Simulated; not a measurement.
**Run report: K₂P₂H₂O₇, field-gradient calculation (part 1 of 2)**

K₂P₂H₂O₇ (P-1, 52 atoms in the cell), computed with DFT, PBE, plane waves, PAW, no spin polarisation.

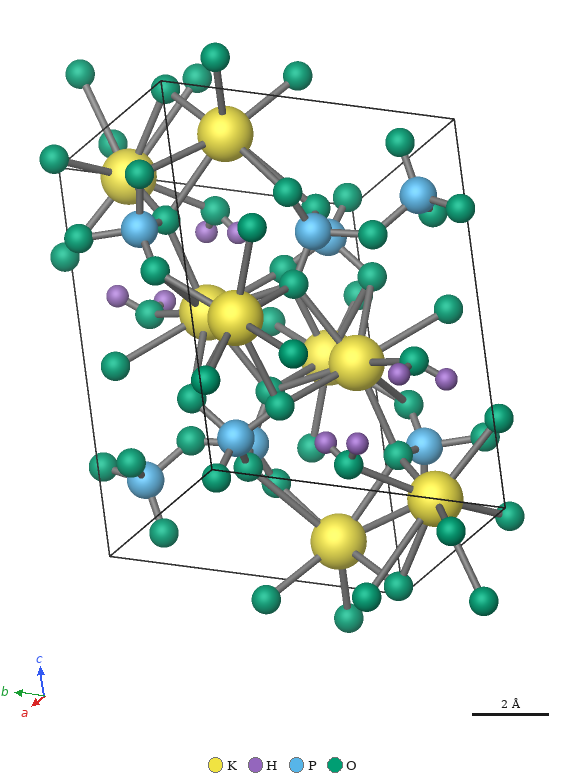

*The input geometry (ball-and-stick view of the cell of the calculation, seen at an oblique angle; bonded neighbours outside the cell are drawn too).*

**The input**
```yaml
crystal:
  lattice:
    - [8.165, 0.0, 0.0]
    - [0.1665712214, 8.226313757, 0.0]
    - [1.0554982842, 1.4097152478, 11.0140974343]
  atoms:
    - { symbol: K, position: [0.7534163998, 0.2962539648, 0.052519419] }
    - { symbol: K, position: [0.2465836002, 0.7037460352, 0.947480581] }
    - { symbol: K, position: [0.2872702292, 0.1253156283, 0.0751193143] }
    - { symbol: K, position: [0.7127297708, 0.8746843717, 0.9248806857] }
    - { symbol: K, position: [0.3840357692, 0.2977708089, 0.4291787419] }
    - { symbol: K, position: [0.6159642308, 0.7022291911, 0.5708212581] }
    - { symbol: K, position: [0.1783403864, 0.7790904598, 0.4516054022] }
    - { symbol: K, position: [0.8216596136, 0.2209095402, 0.5483945978] }
    - { symbol: H, position: [0.2673264103, 0.4874442509, 0.1795798646] }
    - { symbol: H, position: [0.7326735897, 0.5125557491, 0.8204201354] }
    - { symbol: H, position: [0.0976077175, 0.4448064681, 0.1432583269] }
    - { symbol: H, position: [0.9023922825, 0.5551935319, 0.8567416731] }
    - { symbol: H, position: [0.0693205779, 0.1182137528, 0.334413328] }
    - { symbol: H, position: [0.9306794221, 0.8817862472, 0.665586672] }
    - { symbol: H, position: [0.0193005325, 0.2997476758, 0.3184223187] }
    - { symbol: H, position: [0.9806994675, 0.7002523242, 0.6815776813] }
    - { symbol: P, position: [0.6261393383, 0.005488093, 0.297577025] }
    - { symbol: P, position: [0.3738606617, 0.994511907, 0.702422975] }
    - { symbol: P, position: [0.9440077898, 0.8626771835, 0.1971433473] }
    - { symbol: P, position: [0.0559922102, 0.1373228165, 0.8028566527] }
    - { symbol: P, position: [0.7868002457, 0.5447390565, 0.286333881] }
    - { symbol: P, position: [0.2131997543, 0.4552609435, 0.713666119] }
    - { symbol: P, position: [0.4809972085, 0.7131353938, 0.2164343232] }
    - { symbol: P, position: [0.5190027915, 0.2868646062, 0.7835656768] }
    - { symbol: O, position: [0.7736548226, 0.972283906, 0.1926589372] }
    - { symbol: O, position: [0.2263451774, 0.027716094, 0.8073410628] }
    - { symbol: O, position: [0.6884384679, 0.0162838245, 0.4178584941] }
    - { symbol: O, position: [0.3115615321, 0.9837161755, 0.5821415059] }
    - { symbol: O, position: [0.5242698797, 0.1408128658, 0.238166159] }
    - { symbol: O, position: [0.4757301203, 0.8591871342, 0.761833841] }
    - { symbol: O, position: [0.0717205129, 0.9528572706, 0.2506794046] }
    - { symbol: O, position: [0.9282794871, 0.0471427294, 0.7493205954] }
    - { symbol: O, position: [0.9784589545, 0.8097250297, 0.074226985] }
    - { symbol: O, position: [0.0215410455, 0.1902749703, 0.925773015] }
    - { symbol: O, position: [0.8887976036, 0.7088419716, 0.3012705315] }
    - { symbol: O, position: [0.1112023964, 0.2911580284, 0.6987294685] }
    - { symbol: O, position: [0.7032941895, 0.4852819781, 0.4089286145] }
    - { symbol: O, position: [0.2967058105, 0.5147180219, 0.5910713855] }
    - { symbol: O, position: [0.8977022578, 0.4290392927, 0.221513457] }
    - { symbol: O, position: [0.1022977422, 0.5709607073, 0.778486543] }
    - { symbol: O, position: [0.3543803605, 0.5958406685, 0.2824645394] }
    - { symbol: O, position: [0.6456196395, 0.4041593315, 0.7175354606] }
    - { symbol: O, position: [0.4504050348, 0.8105406642, 0.0976592081] }
    - { symbol: O, position: [0.5495949652, 0.1894593358, 0.9023407919] }
    - { symbol: O, position: [0.5238367091, 0.8312212201, 0.3160355936] }
    - { symbol: O, position: [0.4761632909, 0.1687787799, 0.6839644064] }
    - { symbol: O, position: [0.6551597354, 0.6146617963, 0.1907438384] }
    - { symbol: O, position: [0.3448402646, 0.3853382037, 0.8092561616] }
    - { symbol: O, position: [0.2157532358, 0.4383625944, 0.1160269847] }
    - { symbol: O, position: [0.7842467642, 0.5616374056, 0.8839730153] }
    - { symbol: O, position: [0.0770368321, 0.2189649237, 0.3731889606] }
    - { symbol: O, position: [0.9229631679, 0.7810350763, 0.6268110394] }
kpoints:
  mp_grid: { grid: [3, 3, 2] }
scf:
  occupations: { method: fermi_dirac, width: 0.02 }
  eigensolver: { kind: davidson }
  lower_state_search: light
hamiltonian:
  xc: pbe
  pseudopotentials: { kind: paw }
output:
  forces: true
  stress: true
  populations: true
  efg:
    quadrupole_moments_barn: { K: 0.0603, H: 0.00285783, O: -0.02558 }
    contact_densities: true
basis:
  precision: f64
```

Launched with:
```bash
dft run input.yaml --threads 4 --pin off --max-ram 8192MiB --backend cpu --events-out ev --progress --plain --runs-dir out
```

**The program's output**
```
Engine: dft, aarch64-unknown-linux-gnu
Pseudopotentials: kind: paw
Pseudopotential: K, paw, valence charge 9, recommended cutoff 420 eV (normal), K.paw
Pseudopotential: H, paw, valence charge 1, recommended cutoff 420 eV (normal), H.paw
Pseudopotential: P, paw, valence charge 5, recommended cutoff 420 eV (normal), P.paw
Pseudopotential: O, paw, valence charge 6, recommended cutoff 420 eV (normal), O.paw
Functional definition: PBE
  parameter kappa = 0.804
  parameter beta = 0.06672455060314922
  exchange = pbe_x(kappa = kappa, mu = beta*pi^2/3)
  correlation = pbe_c(beta = beta)
Crystal: 52 atoms, lattice volume = 739.793 Å³
Basis set: ecut = 420 eV, 14467 PW (Γ), exchange–correlation on 120×120×150 points (8 copies of the dense FFT grid, shifted against one another)
Bands: 196, of which v1, the nominal top of the filled ones, is band 144 counted from 1 (143 counted from 0)
Symmetry: 2 space group operations
Space group: P-1 (ITA 2), of the structure as read, at distance tolerance 9.0e-5 Å
k-points: 10 of 18
Non-local potential: K, projectors of the file, l = 0: 3, l = 1: 2, l = 2: 2
Non-local potential: H, projectors of the file, l = 0: 2, l = 1: 1
Non-local potential: P, projectors of the file, l = 0: 2, l = 1: 2, l = 2: 2
Non-local potential: O, projectors of the file, l = 0: 2, l = 1: 2, l = 2: 1
PAW form: soft (Blöchl's): semilocal exchange-correlation on the pseudo side does not see the compensation charge
PAW one-centre angular grid: K, 110 points (default); XC on 64 Gauss nodes
PAW one-centre angular grid: H, 110 points (default); XC on 64 Gauss nodes
PAW one-centre angular grid: P, 110 points (default); XC on 64 Gauss nodes
PAW one-centre angular grid: O, 110 points (default); XC on 64 Gauss nodes
Initial density: superposition of atomic densities (neutral atoms: chi_scale 0, normalization atom), corrected by the library's trained network
Initial wavefunctions: pseudopotential atomic-orbital guess
Functional: x = pbe(κ = 0.804, μ = 0.2195149727645171), c = pbe(β = 0.06672455060314922)
SCF iter   1: F=—  HF=-34396.182281 eV  |F-HF|=—  |Δ(HF+E_count)|=         —  Δρ=1.92e-3  dr2=2.69e-2  ethr=1.77e-3  ⟨swp⟩=14.2  Hψ=11446  notcnv=0
preconditioner: auto → Resta (q_TF=auto, 2.331 Å⁻¹)  ε∞=2.8  [insulator: Δε(μ)=5.244 eV  Ē_g=16.601 eV  σ=0.020 eV  W_gap=1.00  n_scr=154 (ndim 8)  ℏωp=22.5 eV  f_vac=0.169  D(μ)=0.00/eV (n_scr^D=0)  ε∞_Penn≈2.8]
SCF iter   2: F=—  HF=-34396.185944 eV  |F-HF|=—  |Δ(HF+E_count)|=   3.66e-3  Δρ=9.25e-4  dr2=4.88e-3  ethr=9.35e-6  ⟨swp⟩=9.3  Hψ=6652  notcnv=0  defer=8
SCF iter   3: F=—  HF=-34396.186376 eV  |F-HF|=—  |Δ(HF+E_count)|=   4.32e-4  Δρ=3.83e-4  dr2=1.02e-3  ethr=1.69e-6  ⟨swp⟩=7.2  Hψ=5243  notcnv=0  defer=9
iter 4 solved again at ethr=3.12e-8 eV; its pass at ethr=3.54e-7 eV (dr2=8.98e-5 eV) is discarded
SCF iter   4: F=—  HF=-34396.186582 eV  |F-HF|=—  |Δ(HF+E_count)|=   2.06e-4  Δρ=1.08e-4  dr2=9.13e-5  ethr=3.12e-8  ⟨swp⟩=2.6  Hψ=7711  notcnv=0  defer=1
SCF iter   5: F=—  HF=-34396.186721 eV  |F-HF|=—  |Δ(HF+E_count)|=   1.40e-4  Δρ=5.87e-5  dr2=2.05e-5  ethr=3.12e-8  ⟨swp⟩=3.0  Hψ=4155  notcnv=0
SCF iter   6: F=—  HF=-34396.186721 eV  |F-HF|=—  |Δ(HF+E_count)|=   6.61e-7  Δρ=1.52e-5  dr2=1.36e-6  ethr=7.10e-9  ⟨swp⟩=3.0  Hψ=4085  notcnv=0
SCF iter   7: F=—  HF=-34396.186722 eV  |F-HF|=—  |Δ(HF+E_count)|=   1.38e-6  Δρ=6.29e-6  dr2=2.29e-7  ethr=4.72e-10  ⟨swp⟩=3.0  Hψ=4399  notcnv=0
SCF iter   8: F=-34396.186722 eV  HF=-34396.186722 eV  |F-HF|=6.55e-11  |Δ(HF+E_count)|=   6.83e-8  Δρ=2.40e-6  dr2=3.63e-8  ethr=7.94e-11  ⟨swp⟩=3.1  Hψ=4239  notcnv=0
SCF 1 converged in 8 iterations: F = -34396.186722 eV  dr2 = 3.63e-8
  Residual-converged pass: ⟨swp⟩=3.0  Hψ=3797  notcnv=0  max |occ|·‖R‖ = 6.2e-6 eV (tolerance 6.7e-6 eV)  dr2=3.93e-8  dr2_onsite=2.09e-9  max |Δocc| = 0.0e0
  greatest PAW one-centre occupation: 0.988 electrons in one spin orbital (limit 2), on the K atom at site 1 (counted from 0), in its partial waves of l = 0
```

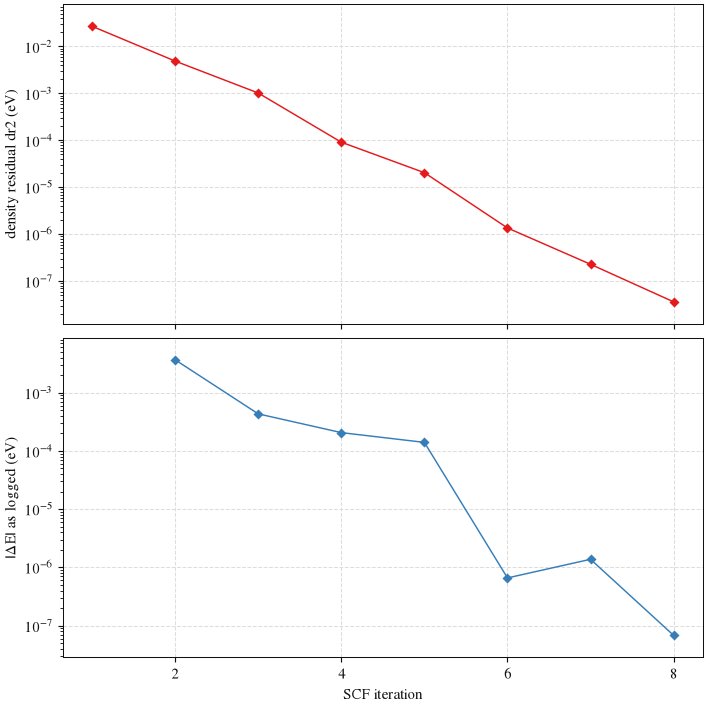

*Convergence of the self-consistent field: density residual dr2 and size of the energy change against the SCF iteration.*

The residual falls at every step.

```
SCF converged after 8 iterations
Free energy (F): -34396.186722 eV
Harris-Foulkes:  -34396.186722 eV  (|F-HF|=6.55e-11)
Internal energy: -34396.186722 eV  (E = F + TS)
E sigma→0 (E₀):  -34396.186722 eV
Fermi energy:    4.431048 eV
--- Per-component energies (eV) ---
  E_band       = -1941.403284
  E_kinetic    = 7735.277226
  E_local      = -19720.284077  (includes V_loc(G=0)·N_el)
  E_nonlocal   = 1702.493652
  E_hartree    = 7109.615330
  E_xc         = -3738.466431
  E_vxc        = -4569.217113  (∫ρ·V_xc dr)
  E_paw        = -15249.254669  (= ΣΔE_a)
  E_vpaw       = -1308.967027  (= ΣTr[D̂ρ^β])
  E_aug_tail   = 0.060009  (compensation charges beyond the density's cutoff)
  E_ewald      = -12235.627761
  E_smearing   = -0.000000  (= −TS)
  E_closure    = -0.000000  (closes the sum)
  Σ components = -34396.186722   (vs F -34396.186722, Δ=0.00e0)
--- Forces (eV/Å), atoms counted from 1 ---
  atom   1  K     -0.00041485     0.00103806    -0.00071105
  atom   2  K      0.00041485    -0.00103806     0.00071105
  atom   3  K      0.00066462    -0.00083936    -0.00071423
  atom   4  K     -0.00066462     0.00083936     0.00071423
  atom   5  K      0.00008764     0.00112447     0.00092567
  atom   6  K     -0.00008764    -0.00112447    -0.00092567
  atom   7  K      0.00134288     0.00027548    -0.00317344
  atom   8  K     -0.00134288    -0.00027548     0.00317344
  atom   9  H      0.00267585     0.00402017     0.00187660
  atom  10  H     -0.00267585    -0.00402017    -0.00187660
  atom  11  H      0.01113802     0.00090858    -0.00434592
  atom  12  H     -0.01113802    -0.00090858     0.00434592
  atom  13  H     -0.00137637    -0.00257567    -0.00232368
  atom  14  H      0.00137637     0.00257567     0.00232368
  atom  15  H      0.00104098    -0.00081907    -0.00277363
  atom  16  H     -0.00104098     0.00081907     0.00277363
  atom  17  P     -0.00102433     0.01352378     0.00907137
  atom  18  P      0.00102433    -0.01352378    -0.00907137
  atom  19  P     -0.01946959    -0.01498552     0.00631235
  atom  20  P      0.01946959     0.01498552    -0.00631235
  atom  21  P     -0.00609997     0.00499287     0.01261059
  atom  22  P      0.00609997    -0.00499287    -0.01261059
  atom  23  P     -0.00241803     0.01188902    -0.01642101
  atom  24  P      0.00241803    -0.01188902     0.01642101
  atom  25  O     -0.00082147    -0.00180215    -0.00320653
  atom  26  O      0.00082147     0.00180215     0.00320653
  atom  27  O      0.00143410    -0.01013907    -0.00293342
  atom  28  O     -0.00143410     0.01013907     0.00293342
  atom  29  O      0.00077639    -0.00544546    -0.00667764
  atom  30  O     -0.00077639     0.00544546     0.00667764
  atom  31  O      0.00528071     0.00157185    -0.00169158
  atom  32  O     -0.00528071    -0.00157185     0.00169158
  atom  33  O      0.00521100     0.00964407     0.00065217
  atom  34  O     -0.00521100    -0.00964407    -0.00065217
  atom  35  O      0.00853306     0.00085190    -0.00939758
  atom  36  O     -0.00853306    -0.00085190     0.00939758
  atom  37  O      0.00015682     0.00107688    -0.00440356
  atom  38  O     -0.00015682    -0.00107688     0.00440356
  atom  39  O     -0.00106804     0.00492185    -0.00149173
  atom  40  O      0.00106804    -0.00492185     0.00149173
  atom  41  O      0.00119973    -0.00193677    -0.00106156
  atom  42  O     -0.00119973     0.00193677     0.00106156
  atom  43  O      0.00332140    -0.00232658     0.00541200
  atom  44  O     -0.00332140     0.00232658    -0.00541200
  atom  45  O      0.00258385    -0.00711735     0.00730037
  atom  46  O     -0.00258385     0.00711735    -0.00730037
  atom  47  O     -0.00059015    -0.01145121     0.00440488
  atom  48  O      0.00059015     0.01145121    -0.00440488
  atom  49  O     -0.01134965    -0.00004306     0.00368463
  atom  50  O      0.01134965     0.00004306    -0.00368463
  atom  51  O     -0.00040546     0.00207543     0.00204251
  atom  52  O      0.00040546    -0.00207543    -0.00204251
  max |Σ_I F_I| component: 0.00e0 eV/Å
--- Stress (GPa, compression-positive) ---
        1.325054       0.001378       0.015003
        0.001381       1.366958      -0.024974
        0.015002      -0.024973       1.430435
  P = ⅓ Tr σ = 1.3741 GPa (13.741 kbar)
--- PAW observables at the nuclei: V_zz in 10²¹ V/m², potentials from the cell's mean, atoms counted from 1 ---
  atom   1  K  V_zz =    +1.742792   η = 0.4770   by run symmetry: allowed   C_q = +2.5411 MHz
            electrostatic potential = -2063.896443 V   contact ρ = 34766.763551 e/Å³
  atom   2  K  V_zz =    +1.742792   η = 0.4770   by run symmetry: allowed   C_q = +2.5411 MHz
            electrostatic potential = -2063.896443 V   contact ρ = 34766.763551 e/Å³
  atom   3  K  V_zz =    +0.925556   η = 0.6583   by run symmetry: allowed   C_q = +1.3495 MHz
            electrostatic potential = -2063.943817 V   contact ρ = 34766.593418 e/Å³
  atom   4  K  V_zz =    +0.925556   η = 0.6583   by run symmetry: allowed   C_q = +1.3495 MHz
            electrostatic potential = -2063.943817 V   contact ρ = 34766.593418 e/Å³
  atom   5  K  V_zz =    -1.110592   η = 0.8975   by run symmetry: allowed   C_q = -1.6193 MHz
            electrostatic potential = -2063.870070 V   contact ρ = 34766.537895 e/Å³
  atom   6  K  V_zz =    -1.110592   η = 0.8975   by run symmetry: allowed   C_q = -1.6193 MHz
            electrostatic potential = -2063.870070 V   contact ρ = 34766.537895 e/Å³
  atom   7  K  V_zz =    +1.795896   η = 0.7917   by run symmetry: allowed   C_q = +2.6185 MHz
            electrostatic potential = -2063.801868 V   contact ρ = 34766.680075 e/Å³
  atom   8  K  V_zz =    +1.795896   η = 0.7917   by run symmetry: allowed   C_q = +2.6185 MHz
            electrostatic potential = -2063.801868 V   contact ρ = 34766.680075 e/Å³
  atom   9  H  V_zz =    +3.256098   η = 0.1213   by run symmetry: allowed   C_q = +0.2250 MHz
            electrostatic potential = -36.474699 V   contact ρ = 2.883668 e/Å³
  atom  10  H  V_zz =    +3.256098   η = 0.1213   by run symmetry: allowed   C_q = +0.2250 MHz
            electrostatic potential = -36.474699 V   contact ρ = 2.883668 e/Å³
  atom  11  H  V_zz =    +3.429957   η = 0.1134   by run symmetry: allowed   C_q = +0.2370 MHz
            electrostatic potential = -36.444690 V   contact ρ = 2.911420 e/Å³
  atom  12  H  V_zz =    +3.429957   η = 0.1134   by run symmetry: allowed   C_q = +0.2370 MHz
            electrostatic potential = -36.444690 V   contact ρ = 2.911420 e/Å³
  atom  13  H  V_zz =    +3.315281   η = 0.1317   by run symmetry: allowed   C_q = +0.2291 MHz
            electrostatic potential = -36.409911 V   contact ρ = 2.885142 e/Å³
  atom  14  H  V_zz =    +3.315281   η = 0.1317   by run symmetry: allowed   C_q = +0.2291 MHz
            electrostatic potential = -36.409911 V   contact ρ = 2.885142 e/Å³
  atom  15  H  V_zz =    +3.366940   η = 0.1212   by run symmetry: allowed   C_q = +0.2327 MHz
            electrostatic potential = -36.412789 V   contact ρ = 2.909799 e/Å³
  atom  16  H  V_zz =    +3.366940   η = 0.1212   by run symmetry: allowed   C_q = +0.2327 MHz
            electrostatic potential = -36.412789 V   contact ρ = 2.909799 e/Å³
  atom  17  P  V_zz =    -8.402536   η = 0.5579   by run symmetry: allowed
            electrostatic potential = -1486.449071 V   contact ρ = 16008.802489 e/Å³
  atom  18  P  V_zz =    -8.402536   η = 0.5579   by run symmetry: allowed
            electrostatic potential = -1486.449071 V   contact ρ = 16008.802489 e/Å³
  atom  19  P  V_zz =    -8.037351   η = 0.5786   by run symmetry: allowed
            electrostatic potential = -1486.367193 V   contact ρ = 16008.644921 e/Å³
  atom  20  P  V_zz =    -8.037351   η = 0.5786   by run symmetry: allowed
            electrostatic potential = -1486.367193 V   contact ρ = 16008.644921 e/Å³
  atom  21  P  V_zz =    -7.262583   η = 0.6511   by run symmetry: allowed
            electrostatic potential = -1486.244312 V   contact ρ = 16008.537474 e/Å³
  atom  22  P  V_zz =    -7.262583   η = 0.6511   by run symmetry: allowed
            electrostatic potential = -1486.244312 V   contact ρ = 16008.537474 e/Å³
  atom  23  P  V_zz =    -7.751844   η = 0.6122   by run symmetry: allowed
            electrostatic potential = -1486.298650 V   contact ρ = 16008.638457 e/Å³
  atom  24  P  V_zz =    -7.751844   η = 0.6122   by run symmetry: allowed
            electrostatic potential = -1486.298650 V   contact ρ = 16008.638457 e/Å³
  atom  25  O  V_zz =   +12.982918   η = 0.4308   by run symmetry: allowed   C_q = -8.0302 MHz
            electrostatic potential = -616.759631 V   contact ρ = 2155.685716 e/Å³
  atom  26  O  V_zz =   +12.982918   η = 0.4308   by run symmetry: allowed   C_q = -8.0302 MHz
            electrostatic potential = -616.759631 V   contact ρ = 2155.685716 e/Å³
  atom  27  O  V_zz =    +8.042922   η = 0.0968   by run symmetry: allowed   C_q = -4.9747 MHz
            electrostatic potential = -618.823909 V   contact ρ = 2157.680372 e/Å³
  atom  28  O  V_zz =    +8.042922   η = 0.0968   by run symmetry: allowed   C_q = -4.9747 MHz
            electrostatic potential = -618.823909 V   contact ρ = 2157.680372 e/Å³
  atom  29  O  V_zz =    +8.122526   η = 0.1377   by run symmetry: allowed   C_q = -5.0240 MHz
            electrostatic potential = -618.738673 V   contact ρ = 2157.548094 e/Å³
  atom  30  O  V_zz =    +8.122526   η = 0.1377   by run symmetry: allowed   C_q = -5.0240 MHz
            electrostatic potential = -618.738673 V   contact ρ = 2157.548094 e/Å³
  atom  31  O  V_zz =    +8.589390   η = 0.0963   by run symmetry: allowed   C_q = -5.3127 MHz
            electrostatic potential = -618.565740 V   contact ρ = 2157.164965 e/Å³
  atom  32  O  V_zz =    +8.589390   η = 0.0963   by run symmetry: allowed   C_q = -5.3127 MHz
            electrostatic potential = -618.565740 V   contact ρ = 2157.164965 e/Å³
  atom  33  O  V_zz =    +8.138565   η = 0.0982   by run symmetry: allowed   C_q = -5.0339 MHz
            electrostatic potential = -618.832691 V   contact ρ = 2157.676341 e/Å³
  atom  34  O  V_zz =    +8.138565   η = 0.0982   by run symmetry: allowed   C_q = -5.0339 MHz
            electrostatic potential = -618.832691 V   contact ρ = 2157.676341 e/Å³
  atom  35  O  V_zz =   +12.772736   η = 0.4914   by run symmetry: allowed   C_q = -7.9002 MHz
            electrostatic potential = -616.735209 V   contact ρ = 2155.903834 e/Å³
  atom  36  O  V_zz =   +12.772736   η = 0.4914   by run symmetry: allowed   C_q = -7.9002 MHz
            electrostatic potential = -616.735209 V   contact ρ = 2155.903834 e/Å³
  atom  37  O  V_zz =    +8.030369   η = 0.1566   by run symmetry: allowed   C_q = -4.9670 MHz
            electrostatic potential = -618.635863 V   contact ρ = 2157.527982 e/Å³
```

The run behind this (52 atoms in its input) took 90 s on 4 threads of Arm Neoverse V1. The host was shared, so the time is rough. The program was a development build.
